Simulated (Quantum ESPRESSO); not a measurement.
# Bands by layer and vacuum level of trilayer T-ZrS2, part 4 of 5

Aim: the bands that angle-resolved photoemission would see on trilayer T-ZrS2, and the vacuum level.

Quantum ESPRESSO 7.5; DFT, PBEsol, plane waves, ultrasoft GBRV pseudopotentials, scalar-relativistic (the session's first sound run).

So far, gap on the k-mesh (eV): step 2 (relaxing the atoms) 0.895; step 3 (self-consistent run) 0.864.

## 6. With spin–orbit coupling: self-consistent run

This step: DFT, PBEsol, plane waves, norm-conserving PseudoDojo pseudopotentials, with spin-orbit coupling (Quantum ESPRESSO 7.5).

Spin–orbit coupling splits and shifts levels of heavy atoms, so the bands are solved again with spinors.

Contents of scf.in:

```
&control
  calculation = 'scf'
  prefix = 'pes'
  outdir = './tmp'
  pseudo_dir = './pp'
  tprnfor = .true.
/
&system
  ibrav = 0
  nat = 9
  ntyp = 2
  ecutwfc = 66.0
  ecutrho = 264.0
  occupations = 'smearing'
  nbnd = 96
  smearing = 'fd'
  degauss = 0.00147
  noncolin = .true.
  lspinorb = .true.
/
&electrons
  conv_thr = 5.4e-08
  mixing_beta = 0.3
  electron_maxstep = 120
  mixing_mode = 'local-TF'
/
ATOMIC_SPECIES
S 32.0600 S.upf
Zr 91.2240 Zr.upf
CELL_PARAMETERS angstrom
 3.629999010 0.000000000 0.000000000
 -1.814999510 3.143669900 0.000000000
 0.000000000 0.000000000 29.615640980
ATOMIC_POSITIONS crystal
S 0.333333330 0.666666670 0.735893160
Zr 0.000000000 0.000000000 0.687253600
S 0.666666670 0.333333330 0.638602420
S 0.333333330 0.666666670 0.548648160
Zr 0.000000000 0.000000000 0.500000000
S 0.666666670 0.333333330 0.451351840
S 0.333333330 0.666666670 0.361397580
Zr 0.000000000 0.000000000 0.312746400
S 0.666666670 0.333333330 0.264106840
K_POINTS automatic
12 12 1 0 0 0
```

Command:

```console
OMP_NUM_THREADS=1 mpirun -n 4 pw.x -nk 4 -in scf.in > scf.out
```

Log:

```text
[banner, memory and clock lines left out]
Program PWSCF v.7.5 starts

          URL

     Message from routine setup:
     using ibrav=0 with symmetry is DISCOURAGED, use correct ibrav instead

     G-vector sticks info

     bravais-lattice index     =            0
     lattice parameter (alat)  =       6.8597  a.u.
     unit-cell volume          =    2280.6633 (a.u.)^3
     number of atoms/cell      =            9
     number of atomic types    =            2
     number of electrons       =        72.00
     number of Kohn-Sham states=           96
     kinetic-energy cutoff     =      66.0000  Ry
     charge density cutoff     =     264.0000  Ry
     scf convergence threshold =      5.4E-08
     mixing beta               =       0.3000
     number of iterations used =            8  local-TF  mixing
     Exchange-correlation= PBESOL
                           (   1   4  10   8   0   0   0)
     Non magnetic calculation with spin-orbit

     celldm(1)=   6.859704  celldm(2)=   0.000000  celldm(3)=   0.000000
     celldm(4)=   0.000000  celldm(5)=   0.000000  celldm(6)=   0.000000

     crystal axes: (cart. coord. in units of alat)
               a(1) = (   1.000000   0.000000   0.000000 )
               a(2) = (  -0.500000   0.866025   0.000000 )
               a(3) = (   0.000000   0.000000   8.158581 )

     reciprocal axes: (cart. coord. in units 2 pi/alat)
               b(1) = (  1.000000  0.577351 -0.000000 )
               b(2) = (  0.000000  1.154701  0.000000 )
               b(3) = (  0.000000 -0.000000  0.122570 )

     PseudoPot. # 1 for S  read from file:
     ./pp/S.upf
     Pseudo is Norm-conserving + core correction, Zval =  6.0
     Generated using ONCVPSP code by D. R. Hamann
     Using radial grid of 1146 points, 10 beta functions with:
                l(1) =   0
                l(2) =   0
                l(3) =   1
                l(4) =   1
                l(5) =   1
                l(6) =   1
                l(7) =   2
                l(8) =   2
                l(9) =   2
               l(10) =   2

     PseudoPot. # 2 for Zr read from file:
     ./pp/Zr.upf
     Pseudo is Norm-conserving + core correction, Zval = 12.0
     Generated using ONCVPSP code by D. R. Hamann
     Using radial grid of 1604 points, 10 beta functions with:
                l(1) =   0
                l(2) =   0
                l(3) =   1
                l(4) =   1
                l(5) =   1
                l(6) =   1
                l(7) =   2
                l(8) =   2
                l(9) =   2
               l(10) =   2

     atomic species   valence    mass     pseudopotential
     S                 6.00    32.06000     S ( 1.00)
     Zr               12.00    91.22400     Zr( 1.00)

     12 Sym. Ops., with inversion, found

   Cartesian axes

     site n.     atom                  positions (alat units)
         1        S      tau(   1) = (  -0.0000000   0.5773500   6.0038440  )
         2        Zr     tau(   2) = (   0.0000000   0.0000000   5.6070142  )
         3        S      tau(   3) = (   0.5000000   0.2886750   5.2100896  )
         4        S      tau(   4) = (  -0.0000000   0.5773500   4.4761905  )
         5        Zr     tau(   5) = (   0.0000000   0.0000000   4.0792905  )
         6        S      tau(   6) = (   0.5000000   0.2886750   3.6823905  )
         7        S      tau(   7) = (  -0.0000000   0.5773500   2.9484914  )
         8        Zr     tau(   8) = (   0.0000000   0.0000000   2.5515668  )
         9        S      tau(   9) = (   0.5000000   0.2886750   2.1547370  )

     number of k points=    19  Fermi-Dirac smearing, width (Ry)=  0.0015
                       cart. coord. in units 2pi/alat
        k(    1) = (   0.0000000   0.0000000   0.0000000), wk =   0.0069444
        k(    2) = (   0.0000000   0.0962251   0.0000000), wk =   0.0416667
        k(    3) = (   0.0000000   0.1924502   0.0000000), wk =   0.0416667
        k(    4) = (   0.0000000   0.2886753   0.0000000), wk =   0.0416667
        k(    5) = (   0.0000000   0.3849004   0.0000000), wk =   0.0416667
        k(    6) = (   0.0000000   0.4811254   0.0000000), wk =   0.0416667
        k(    7) = (   0.0000000  -0.5773505   0.0000000), wk =   0.0208333
        k(    8) = (   0.0833333   0.1443376   0.0000000), wk =   0.0416667
        k(    9) = (   0.0833333   0.2405627   0.0000000), wk =   0.0833333
        k(   10) = (   0.0833333   0.3367878   0.0000000), wk =   0.0833333
        k(   11) = (   0.0833333   0.4330129   0.0000000), wk =   0.0833333
        k(   12) = (   0.0833333   0.5292380   0.0000000), wk =   0.0833333
        k(   13) = (   0.1666667   0.2886753   0.0000000), wk =   0.0416667
        k(   14) = (   0.1666667   0.3849004   0.0000000), wk =   0.0833333
        k(   15) = (   0.1666667   0.4811254   0.0000000), wk =   0.0833333
        k(   16) = (   0.1666667   0.5773505   0.0000000), wk =   0.0416667
        k(   17) = (   0.2500000   0.4330129   0.0000000), wk =   0.0416667
        k(   18) = (   0.2500000   0.5292380   0.0000000), wk =   0.0833333
        k(   19) = (   0.3333333   0.5773505   0.0000000), wk =   0.0138889

     Dense  grid:   165103 G-vectors     FFT dimensions: (  36,  36, 300)

     Initial potential from superposition of free atoms

     starting charge      71.9933, renormalised to      72.0000

     negative rho (up, down):  3.283E-05 0.000E+00
     Starting wfcs are  108 randomized atomic wfcs

     per-process dynamical memory:   636.6 Mb

     Self-consistent Calculation

     iteration #  1     ecut=    66.00 Ry     beta= 0.30
     Davidson diagonalization with overlap
     ethr =  1.00E-02,  avg # of iterations =  3.7

     Threshold (ethr) on eigenvalues was too large:
     Diagonalizing with lowered threshold

     Davidson diagonalization with overlap
     ethr =  6.90E-04,  avg # of iterations =  2.0

     total energy              =    -436.88061083 Ry
     estimated scf accuracy    <       0.50858693 Ry

     iteration #  2     ecut=    66.00 Ry     beta= 0.30
     Davidson diagonalization with overlap
     ethr =  7.06E-04,  avg # of iterations =  1.0

     negative rho (up, down):  1.033E-06 0.000E+00

     total energy              =    -436.75934958 Ry
     estimated scf accuracy    <       0.28640648 Ry

     iteration #  3     ecut=    66.00 Ry     beta= 0.30
     Davidson diagonalization with overlap
     ethr =  3.98E-04,  avg # of iterations =  2.4

     total energy              =    -436.80922390 Ry
     estimated scf accuracy    <       0.02527117 Ry

     iteration #  4     ecut=    66.00 Ry     beta= 0.30
[...]
estimated scf accuracy    <       0.00011139 Ry

     iteration # 13     ecut=    66.00 Ry     beta= 0.30
     Davidson diagonalization with overlap
     ethr =  1.55E-07,  avg # of iterations =  2.1

     negative rho (up, down):  1.485E-03 0.000E+00

     total energy              =    -436.81004976 Ry
     estimated scf accuracy    <       0.00002995 Ry

     iteration # 14     ecut=    66.00 Ry     beta= 0.30
     Davidson diagonalization with overlap
     ethr =  4.16E-08,  avg # of iterations =  2.6

     negative rho (up, down):  1.020E-03 0.000E+00

     total energy              =    -436.81001284 Ry
     estimated scf accuracy    <       0.00007712 Ry

     iteration # 15     ecut=    66.00 Ry     beta= 0.30
     Davidson diagonalization with overlap
     ethr =  4.16E-08,  avg # of iterations =  3.1

     negative rho (up, down):  7.093E-04 0.000E+00

     total energy              =    -436.81002719 Ry
     estimated scf accuracy    <       0.00001152 Ry

     iteration # 16     ecut=    66.00 Ry     beta= 0.30
     Davidson diagonalization with overlap
     ethr =  1.60E-08,  avg # of iterations =  2.0

     negative rho (up, down):  6.070E-04 0.000E+00

     total energy              =    -436.81002453 Ry
     estimated scf accuracy    <       0.00001713 Ry

     iteration # 17     ecut=    66.00 Ry     beta= 0.30
     Davidson diagonalization with overlap
     ethr =  1.60E-08,  avg # of iterations =  1.1

     negative rho (up, down):  2.824E-04 0.000E+00

     total energy              =    -436.81001629 Ry
     estimated scf accuracy    <       0.00000727 Ry

     iteration # 18     ecut=    66.00 Ry     beta= 0.30
     Davidson diagonalization with overlap
     ethr =  1.01E-08,  avg # of iterations =  4.1

     negative rho (up, down):  1.130E-04 0.000E+00

     total energy              =    -436.81001217 Ry
     estimated scf accuracy    <       0.00002211 Ry

     iteration # 19     ecut=    66.00 Ry     beta= 0.30
     Davidson diagonalization with overlap
     ethr =  1.01E-08,  avg # of iterations =  3.2

     negative rho (up, down):  4.369E-05 0.000E+00

     total energy              =    -436.81001706 Ry
     estimated scf accuracy    <       0.00000148 Ry

     iteration # 20     ecut=    66.00 Ry     beta= 0.30
     Davidson diagonalization with overlap
     ethr =  2.05E-09,  avg # of iterations =  2.4

     negative rho (up, down):  4.448E-06 0.000E+00

     total energy              =    -436.81001762 Ry
     estimated scf accuracy    <       0.00000011 Ry

     iteration # 21     ecut=    66.00 Ry     beta= 0.30
     Davidson diagonalization with overlap
     ethr =  1.55E-10,  avg # of iterations =  3.9

     negative rho (up, down):  1.401E-05 0.000E+00

     total energy              =    -436.81001760 Ry
     estimated scf accuracy    <       0.00000038 Ry

     iteration # 22     ecut=    66.00 Ry     beta= 0.30
     Davidson diagonalization with overlap
     ethr =  1.55E-10,  avg # of iterations =  3.1

     End of self-consistent calculation

          k = 0.0000 0.0000 0.0000 ( 20599 PWs)   bands (ev):

   -46.9806 -46.9806 -46.9806 -46.9806 -46.9748 -46.9748 -26.2116 -26.2116
   -26.2115 -26.2115 -26.2075 -26.2075 -24.5015 -24.5015 -24.5015 -24.5015
   -24.4980 -24.4980 -24.3803 -24.3803 -24.3803 -24.3803 -24.3765 -24.3765
   -11.1334 -11.1334 -10.9508 -10.9508 -10.7626 -10.7626  -9.9355  -9.9355
    -9.6492  -9.6492  -9.4352  -9.4352  -2.8688  -2.8688  -2.3606  -2.3606
    -1.7398  -1.7398  -1.1296  -1.1296  -1.1142  -1.1142  -1.0860  -1.0860
    -1.0712  -1.0712  -1.0655  -1.0655  -1.0512  -1.0512   0.0575   0.0575
     0.9002   0.9002   1.4674   1.4674   1.5512   1.5512   1.5900   1.5900
     1.6386   1.6386   1.6736   1.6736   1.7536   1.7536   1.7700   1.7700
     3.2546   3.2546   3.2572   3.2572   3.2856   3.2856   3.2897   3.2897
     3.3062   3.3062   3.3121   3.3121   4.1665   4.1665   4.3314   4.3314
     4.4438   4.4438   6.6984   6.6986   6.6990   6.6991   6.9649   6.9678

          k = 0.0000 0.0962 0.0000 ( 20629 PWs)   bands (ev):

   -46.9791 -46.9791 -46.9791 -46.9791 -46.9733 -46.9733 -26.2169 -26.2169
   -26.2168 -26.2168 -26.2128 -26.2128 -24.5037 -24.5037 -24.5036 -24.5036
   -24.5002 -24.5002 -24.3938 -24.3938 -24.3938 -24.3938 -24.3901 -24.3901
   -11.0563 -11.0563 -10.8762 -10.8762 -10.6877 -10.6877  -9.9348  -9.9348
[...]
k = 0.0000 0.1925 0.0000 ( 20611 PWs)   bands (ev):

[...]
k = 0.0000 0.2887 0.0000 ( 20617 PWs)   bands (ev):

[...]
k = 0.0000 0.3849 0.0000 ( 20632 PWs)   bands (ev):

[...]
k = 0.0000 0.4811 0.0000 ( 20676 PWs)   bands (ev):

[...]
k = 0.0000-0.5774 0.0000 ( 20656 PWs)   bands (ev):

[...]
k = 0.0833 0.1443 0.0000 ( 20585 PWs)   bands (ev):

[...]
k = 0.0833 0.2406 0.0000 ( 20587 PWs)   bands (ev):

[...]
k = 0.0833 0.3368 0.0000 ( 20631 PWs)   bands (ev):

[...]
k = 0.0833 0.4330 0.0000 ( 20666 PWs)   bands (ev):

[...]
k = 0.0833 0.5292 0.0000 ( 20671 PWs)   bands (ev):

[...]
k = 0.1667 0.2887 0.0000 ( 20627 PWs)   bands (ev):

[...]
k = 0.1667 0.3849 0.0000 ( 20680 PWs)   bands (ev):

[...]
k = 0.1667 0.4811 0.0000 ( 20680 PWs)   bands (ev):

[...]
k = 0.1667 0.5774 0.0000 ( 20685 PWs)   bands (ev):

[...]
k = 0.2500 0.4330 0.0000 ( 20717 PWs)   bands (ev):

[...]
k = 0.2500 0.5292 0.0000 ( 20701 PWs)   bands (ev):

[...]
k = 0.3333 0.5774 0.0000 ( 20721 PWs)   bands (ev):

[...]
-9.6342  -9.6342  -9.6025  -9.6025  -2.0051  -2.0051  -1.9719  -1.9719
    -1.8993  -1.8993  -1.8823  -1.8823  -1.8821  -1.8821  -1.7004  -1.7004
    -1.6795  -1.6795  -1.6446  -1.6446  -1.3836  -1.3836  -0.3657  -0.3657
    -0.3436  -0.3436  -0.3381  -0.3381  -0.2065  -0.2065  -0.2011  -0.2011
    -0.0564  -0.0564  -0.0502  -0.0502   0.0435   0.0435   0.3411   0.3411
     3.9738   3.9738   4.0448   4.0448   4.1024   4.1024   4.6410   4.6410
     4.7050   4.7050   4.8039   4.8039   4.8696   4.8696   4.9602   4.9602
     5.0299   5.0299   6.9020   6.9023   6.9282   6.9283   7.1726   7.1739

     the Fermi energy is     2.2230 ev

!    total energy              =    -436.81001763 Ry
     estimated scf accuracy    <          1.6E-09 Ry
     smearing contrib. (-TS)   =      -0.00000000 Ry
     internal energy E=F+TS    =    -436.81001763 Ry

     The total energy is F=E-TS. E is the sum of the following terms:
     one-electron contribution =   -3190.88623132 Ry
     hartree contribution      =    1606.30983888 Ry
     xc contribution           =     -97.64743058 Ry
     ewald contribution        =    1245.41380538 Ry

     convergence has been achieved in  22 iterations

     Forces acting on atoms (cartesian axes, Ry/au):

     atom    1 type  1   force =     0.00000000    0.00000000    0.00462667
     atom    2 type  2   force =     0.00000000    0.00000000    0.00317062
     atom    3 type  1   force =     0.00000000    0.00000000   -0.00120474
     atom    4 type  1   force =     0.00000000   -0.00000000    0.00127458
     atom    5 type  2   force =    -0.00000000    0.00000000    0.00000000
     atom    6 type  1   force =     0.00000000    0.00000000   -0.00127458
     atom    7 type  1   force =     0.00000000    0.00000000    0.00120474
     atom    8 type  2   force =     0.00000000    0.00000000   -0.00317062
     atom    9 type  1   force =     0.00000000   -0.00000000   -0.00462667

     Total force =     0.008311     Total SCF correction =     0.000041

     XML data file, charge density, pseudopotentials, collected wavefunctions

                                        0.00s GPU  (     471 calls)
```

Run time: 12 min. Hardware: 4 MPI ranks of Intel Xeon Platinum 8488C (Sapphire Rapids), shared host; 50 min of CPU time.

Numbers from this step:

```yaml
free_energy: -5943.1031 eV
fermi_energy: 2.223 eV
gap_on_the_k_mesh: 0.8525 eV
```

## 7. With spin–orbit coupling: planar potential

pp.x writes the bare plus Hartree potential and average.x takes its planar mean, whose flat part in the vacuum is the vacuum level.

Contents of pp.in:

```
&inputpp
  prefix = 'pes'
  outdir = './tmp'
  filplot = 'v.dat'
  plot_num = 11
/
```

Contents of average.in:

```
1
v.dat
1.0
400
3
3.779
```

Command:

```console
OMP_NUM_THREADS=1 pp.x -in pp.in > pp.out
OMP_NUM_THREADS=1 average.x < average.in > average.out
```

Log:

```text
[banner, memory and clock lines left out]
Program POST-PROC v.7.5 starts

          URL

     ./tmp/pes.save/

     IMPORTANT: XC functional enforced from input :
     Exchange-correlation= PBESOL
                           (   1   4  10   8   0   0   0)
     Any further DFT definition will be discarded
     Please, verify this is what you really want

     G-vector sticks info

     Calling punch_plot, plot_num =  11
     Writing data to file  v.dat
     Message from routine chdens:
     namelist plot not found or invalid, exiting
```

Elapsed: 3.1 s, on 1 MPI rank.

Numbers from this step:

- ionisation potential, upper face: 6.267 eV
- upper vacuum level less the lowest empty level (Kohn–Sham affinity): 5.414 eV
- ionisation potential, lower face: 6.267 eV

The planar mean, electrostatic potential oscillates, so the rows of the table below give means over windows of 2.5 Å about each position, cut where the curve ends. Its maxima inside the range that stand out by 2 % of the span (Å: eV): 8.4: -5.79, 10.1: -5.85, 12.1: 5.11, 14.0: -5.83, 15.6: -5.83, 17.5: 5.11, 19.5: -5.85, 21.2: -5.79. Its minima: 7.8: -9.63, 9.3: -20.6, 10.7: -9.71, 13.4: -9.70, 14.8: -20.6, 16.2: -9.70, 19.0: -9.71, 20.4: -20.6, 21.8: -9.63.

From the valence-band maximum. Table of planar mean, electrostatic potential by z; means over each step:

| z (Å) | planar mean, electrostatic potential (eV) |
| --- | --- |
| 0.0 | 6.27 |
| 2.5 | 6.27 |
| 5.0 | 6.23 |
| 7.5 | -2.38 |
| 10.0 | -10.8 |
| 12.5 | -0.464 |
| 15.0 | -11.1 |
| 17.5 | 0.214 |
| 20.0 | -11.2 |
| 22.5 | -0.374 |
| 25.0 | 6.26 |
| 27.5 | 6.27 |

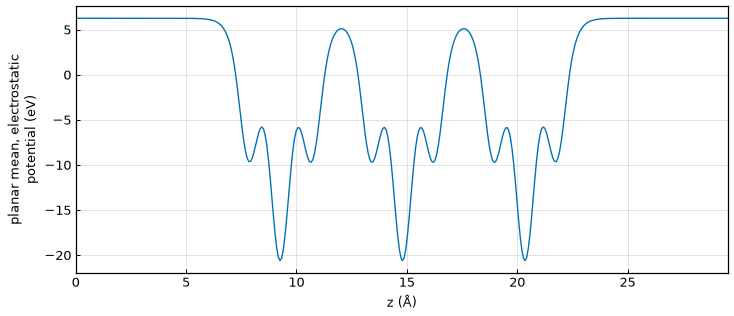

Planar mean, electrostatic potential, plotted against z.

(Continued in part 5 of 5.)

[Logs are printed without paths, hosts, clocks, repeated set-up lines and the standing remarks that a program may print on its own settings, such as how far it seeks lower states.]

[Hosts, paths, dates, database ids (printed as entryN), source tags and the programs' standing remarks are cut or masked in the printed files.]

[Maps of the electrostatic potential energy from the unnamed code leave out the sawtooth potential of an applied field or a dipole correction, so their vacuum need not be flat; work functions include it.]
